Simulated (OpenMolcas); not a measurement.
**Multiconfigurational calculation for Fe³⁺**

System: Fe³⁺, among 5 point charges of −1.5 e at 2 Å, square pyramid (C4v), axial distortion 0.93, whose field is part of the energies.
Method: state-averaged SS-CASPT2, IPEA shift 0.25, imaginary shift 0.1 hartree, closed shells 3s 3p correlated, active space 5 electrons in the shell 3d, basis ANO-RCC-VDZP, DKH2 scalar Hamiltonian, spin-orbit coupling by RASSI with atomic mean-field integrals (OpenMolcas).

## Input file
```
&GATEWAY
Coord
1

Fe 0.0 0.0 0.0
Basis=ANO-RCC-VDZP
Group=NoSym
NoMove
AngMom=0.0 0.0 0.0
AMFI
XField
5 Angstrom 0
2.000000 0.000000 0.000000 -1.500000
0.000000 2.000000 0.000000 -1.500000
-2.000000 0.000000 0.000000 -1.500000
0.000000 -2.000000 0.000000 -1.500000
0.000000 0.000000 1.860000 -1.500000
&SEWARD
&RASSCF
FileOrb=start.orb
Symmetry=1
Spin=6
nActEl=5 0 0
Inactive=9
Ras2=5
CIRoot=1 1 1
SDav=1
CIMx=300
Iter=120 100
PrWF=0.3
OrbListing=Nothing
MaxOrb=0
>>> COPY $Project.JobIph JOB001
&RASSCF
FileOrb=start.orb
Symmetry=1
Spin=4
nActEl=5 0 0
Inactive=9
Ras2=5
CIRoot=24 24 1
SDav=24
CIMx=300
Iter=120 100
PrWF=0.3
OrbListing=Nothing
MaxOrb=0
>>> COPY $Project.JobIph JOB002
&RASSCF
FileOrb=start.orb
Symmetry=1
Spin=2
nActEl=5 0 0
Inactive=9
Ras2=5
CIRoot=75 75 1
SDav=75
CIMx=300
Iter=120 100
PrWF=0.3
OrbListing=Nothing
MaxOrb=0
>>> COPY $Project.JobIph JOB003
&RASSI
NrOfJobIphs=3 1 24 75
1
1 2 3 4 5 6 7 8 9 10 11 12 13 14 15 16 17 18 19 20 21 22 23 24
1 2 3 4 5 6 7 8 9 10 11 12 13 14 15 16 17 18 19 20 21 22 23 24 25 26 27
28 29 30 31 32 33 34 35 36 37 38 39 40 41 42 43 44 45 46 47 48 49 50 51
52 53 54 55 56 57 58 59 60 61 62 63 64 65 66 67 68 69 70 71 72 73 74 75
IphNames
JOB001
JOB002
JOB003
EJob
SpinOrbit
DIPRint=1.0
SOCoupling=1000.0
Subsets=2
Property=9
'ANGMOM' 1 'ANGMOM' 2 'ANGMOM' 3 'MLTPL  1' 1 'MLTPL  1' 2 'MLTPL  1' 3
'AMFI' 1 'AMFI' 2 'AMFI' 3
SOProperty=3
'ANGMOM' 1 'ANGMOM' 2 'ANGMOM' 3
>>> COPY JOB001 $Project.JobIph
&CASPT2
Multistate=1 1
Frozen=5
IPEA=0.25
Imaginary=0.1
MaxIter=60
WThr=0.0 0.3 0.05
PrWF=0.5
NoMix
>>> COPY JOB002 $Project.JobIph
&CASPT2
Multistate=24 1 2 3 4 5 6 7 8 9 10 11 12 13 14 15 16 17 18 19 20 21 22
23 24
NoMult
Frozen=5
IPEA=0.25
Imaginary=0.1
MaxIter=60
WThr=0.0 0.3 0.05
PrWF=0.5
NoMix
>>> COPY JOB003 $Project.JobIph
&CASPT2
Multistate=75 1 2 3 4 5 6 7 8 9 10 11 12 13 14 15 16 17 18 19 20 21 22
23 24 25 26 27 28 29 30 31 32 33 34 35 36 37 38 39 40 41 42 43 44 45 46
47 48 49 50 51 52 53 54 55 56 57 58 59 60 61 62 63 64 65 66 67 68 69 70
71 72 73 74 75
NoMult
Frozen=5
IPEA=0.25
Imaginary=0.1
MaxIter=60
WThr=0.0 0.3 0.05
PrWF=0.5
NoMix
```

The file start.orb holds starting orbitals from an earlier step. A driver script formed the levels outside the program, from RASSI's spin-orbit matrix and the CASPT2 energies (for multi-state variants, the effective Hamiltonian), averaged over the components of each term or state. The log and the time are those of the CASPT2 step.

Hardware: 1 thread of Arm Neoverse V1, 24 GiB of memory available, shared host.

Run as:
```bash
OMP_NUM_THREADS=1 MOLCAS_MEM=1689 MOLCAS_PROJECT=a pymolcas a.inp > a.log  # once for each step of the input, in one work folder
```

## Output (extracts)
```
--- CASPT2 ---
Orbital specifications:
      -----------------------

      Symmetry species                           1
                                                 a
      Frozen orbitals                            5
      Inactive orbitals                          4
      Active orbitals                            5
      Secondary orbitals                        20
      Deleted orbitals                           0
      Number of basis functions                 34
Type of calculation                        SS-CASPT2
      Fock operator                              state-specific
      IPEA shift                                 0.25
      Real shift                                 0.00
      Imaginary shift                            0.10
      The input orbitals will be transformed to quasi-canonical
Reference energy:       -1275.5334539220
      E2 (Non-variational):      -0.2641990819
      Shift correction:          -0.0000818493
      E2 (Variational):          -0.2642809312
      Total energy:           -1275.7977348532
      Residual norm:              0.0000003804
      Reference weight:           0.96065
      Contributions to the CASPT2 correlation energy
      Active & Virtual Only:         -0.0523456649
      One Inactive Excited:          -0.1359195409
      Two Inactive Excited:          -0.0759338761
::    CASPT2 Root  1     Total energy:  -1275.79773485
--- CASPT2 ---
Orbital specifications:
      -----------------------

      Symmetry species                           1
                                                 a
      Frozen orbitals                            5
      Inactive orbitals                          4
      Active orbitals                            5
      Secondary orbitals                        20
      Deleted orbitals                           0
      Number of basis functions                 34
Type of calculation                        SS-CASPT2
      Fock operator                              state-specific
      IPEA shift                                 0.25
      Real shift                                 0.00
      Imaginary shift                            0.10
      The input orbitals will be transformed to quasi-canonical
Reference energy:       -1275.3676247299
      E2 (Non-variational):      -0.2765153733
      Shift correction:          -0.0001102367
      E2 (Variational):          -0.2766256100
      Total energy:           -1275.6442503399
      Residual norm:              0.0000001095
      Reference weight:           0.95732
      Contributions to the CASPT2 correlation energy
      Active & Virtual Only:         -0.0569139281
      One Inactive Excited:          -0.1435701404
      Two Inactive Excited:          -0.0760313047
Reference energy:       -1275.3676247299
      E2 (Non-variational):      -0.2765153777
      Shift correction:          -0.0001102367
      E2 (Variational):          -0.2766256144
      Total energy:           -1275.6442503443
      Residual norm:              0.0000001095
      Reference weight:           0.95732
      Contributions to the CASPT2 correlation energy
      Active & Virtual Only:         -0.0569139329
      One Inactive Excited:          -0.1435701411
      Two Inactive Excited:          -0.0760313037
::    CASPT2 Root  1     Total energy:  -1275.64425034
::    CASPT2 Root  2     Total energy:  -1275.64425034
::    CASPT2 Root  3     Total energy:  -1275.64245066
::    CASPT2 Root  4     Total energy:  -1275.64268079
::    CASPT2 Root  5     Total energy:  -1275.64204006
::    CASPT2 Root  6     Total energy:  -1275.64204006
::    CASPT2 Root  7     Total energy:  -1275.64146858
::    CASPT2 Root  8     Total energy:  -1275.64093911
::    CASPT2 Root  9     Total energy:  -1275.63874373
::    CASPT2 Root 10     Total energy:  -1275.62722840
::    CASPT2 Root 11     Total energy:  -1275.62722840
::    CASPT2 Root 12     Total energy:  -1275.61591546
::    CASPT2 Root 13     Total energy:  -1275.61318174
::    CASPT2 Root 14     Total energy:  -1275.61134546
::    CASPT2 Root 15     Total energy:  -1275.60689800
::    CASPT2 Root 16     Total energy:  -1275.60580527
::    CASPT2 Root 17     Total energy:  -1275.60580527
::    CASPT2 Root 18     Total energy:  -1275.54133103
::    CASPT2 Root 19     Total energy:  -1275.54057522
::    CASPT2 Root 20     Total energy:  -1275.54007263
::    CASPT2 Root 21     Total energy:  -1275.54007263
::    CASPT2 Root 22     Total energy:  -1275.53228429
::    CASPT2 Root 23     Total energy:  -1275.53228430
::    CASPT2 Root 24     Total energy:  -1275.53119966
--- CASPT2 ---
Orbital specifications:
      -----------------------

      Symmetry species                           1
                                                 a
      Frozen orbitals                            5
      Inactive orbitals                          4
      Active orbitals                            5
      Secondary orbitals                        20
      Deleted orbitals                           0
      Number of basis functions                 34
Type of calculation                        SS-CASPT2
      Fock operator                              state-specific
      IPEA shift                                 0.25
      Real shift                                 0.00
      Imaginary shift                            0.10
      The input orbitals will be transformed to quasi-canonical
Reference energy:       -1275.2964994937
      E2 (Non-variational):      -0.2758856851
      Shift correction:          -0.0000951590
      E2 (Variational):          -0.2759808442
      Total energy:           -1275.5724803379
      Residual norm:              0.0000002511
      Reference weight:           0.95771
      Contributions to the CASPT2 correlation energy
      Active & Virtual Only:         -0.0545571164
      One Inactive Excited:          -0.1519922286
      Two Inactive Excited:          -0.0693363402
Reference energy:       -1275.2957557973
      E2 (Non-variational):      -0.2766439490
      Shift correction:          -0.0001057965
      E2 (Variational):          -0.2767497455
      Total energy:           -1275.5725055428
      Residual norm:              0.0000004728
      Reference weight:           0.95720
      Contributions to the CASPT2 correlation energy
      Active & Virtual Only:         -0.0547205567
      One Inactive Excited:          -0.1527171845
      Two Inactive Excited:          -0.0692062078
::    CASPT2 Root  1     Total energy:  -1275.57248034
::    CASPT2 Root  2     Total energy:  -1275.57250554
::    CASPT2 Root  3     Total energy:  -1275.57250554
::    CASPT2 Root  4     Total energy:  -1275.57090767
::    CASPT2 Root  5     Total energy:  -1275.57058670
::    CASPT2 Root  6     Total energy:  -1275.57051557
::    CASPT2 Root  7     Total energy:  -1275.57051557
::    CASPT2 Root  8     Total energy:  -1275.56982516
::    CASPT2 Root  9     Total energy:  -1275.57093726
::    CASPT2 Root 10     Total energy:  -1275.56879993
::    CASPT2 Root 11     Total energy:  -1275.56879993
::    CASPT2 Root 12     Total energy:  -1275.56889038
::    CASPT2 Root 13     Total energy:  -1275.56838180
::    CASPT2 Root 14     Total energy:  -1275.56265208
::    CASPT2 Root 15     Total energy:  -1275.55844459
::    CASPT2 Root 16     Total energy:  -1275.55844460
::    CASPT2 Root 17     Total energy:  -1275.55422293
::    CASPT2 Root 18     Total energy:  -1275.55709274
::    CASPT2 Root 19     Total energy:  -1275.54857246
::    CASPT2 Root 20     Total energy:  -1275.54857803
::    CASPT2 Root 21     Total energy:  -1275.54857803
::    CASPT2 Root 22     Total energy:  -1275.54752477
::    CASPT2 Root 23     Total energy:  -1275.54752478
::    CASPT2 Root 24     Total energy:  -1275.54451092
::    CASPT2 Root 25     Total energy:  -1275.53669625
::    CASPT2 Root 26     Total energy:  -1275.53264129
::    CASPT2 Root 27     Total energy:  -1275.53140492
::    CASPT2 Root 28     Total energy:  -1275.53140492
::    CASPT2 Root 29     Total energy:  -1275.52950152
::    CASPT2 Root 30     Total energy:  -1275.52782548
```

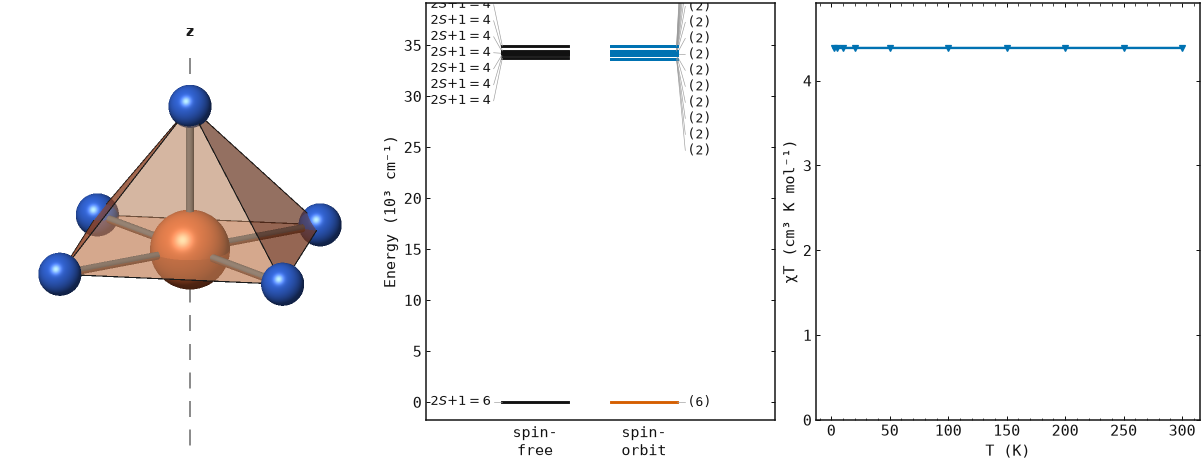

**Figure 1.** Fe³⁺ (3d⁵) among 5 point charges of −1.5 e at 2 Å, arranged as: square pyramid (C4v), axial distortion 0.93, with its levels and susceptibility. Labels give the representation in O, Td, D4 or D3 as the site allows (double group for half-integer spin) where it could be assigned and, in brackets, the degeneracy; spin-free states, where drawn, share the zero of the spin-orbit levels. Powder susceptibility by Van Vleck's formula. The ground level is 6-fold degenerate, 100 % from states of spin multiplicity 6. The next level lies at 33,600 cm⁻¹. χT is 4.39 cm³ K mol⁻¹ at 2 K and 4.39 at 300 K, an effective moment of 5.92 μB.

## Summary

- outcome: converged
- energy of the lowest spin-free term: −1275.79773 hartree
- energy of the lowest spin-orbit level: −1275.79788 hartree
- CASPT2 correlation energy: −0.2643 hartree
- largest spread among components of a term: 0.0 cm⁻¹
- lowest reference weight: 0.949
- wall time: 9.4 s

## Notes

Caveats: point charges lack covalency, field too small at true ligand charges; small active space favours high spin, ground spin may be wrong.
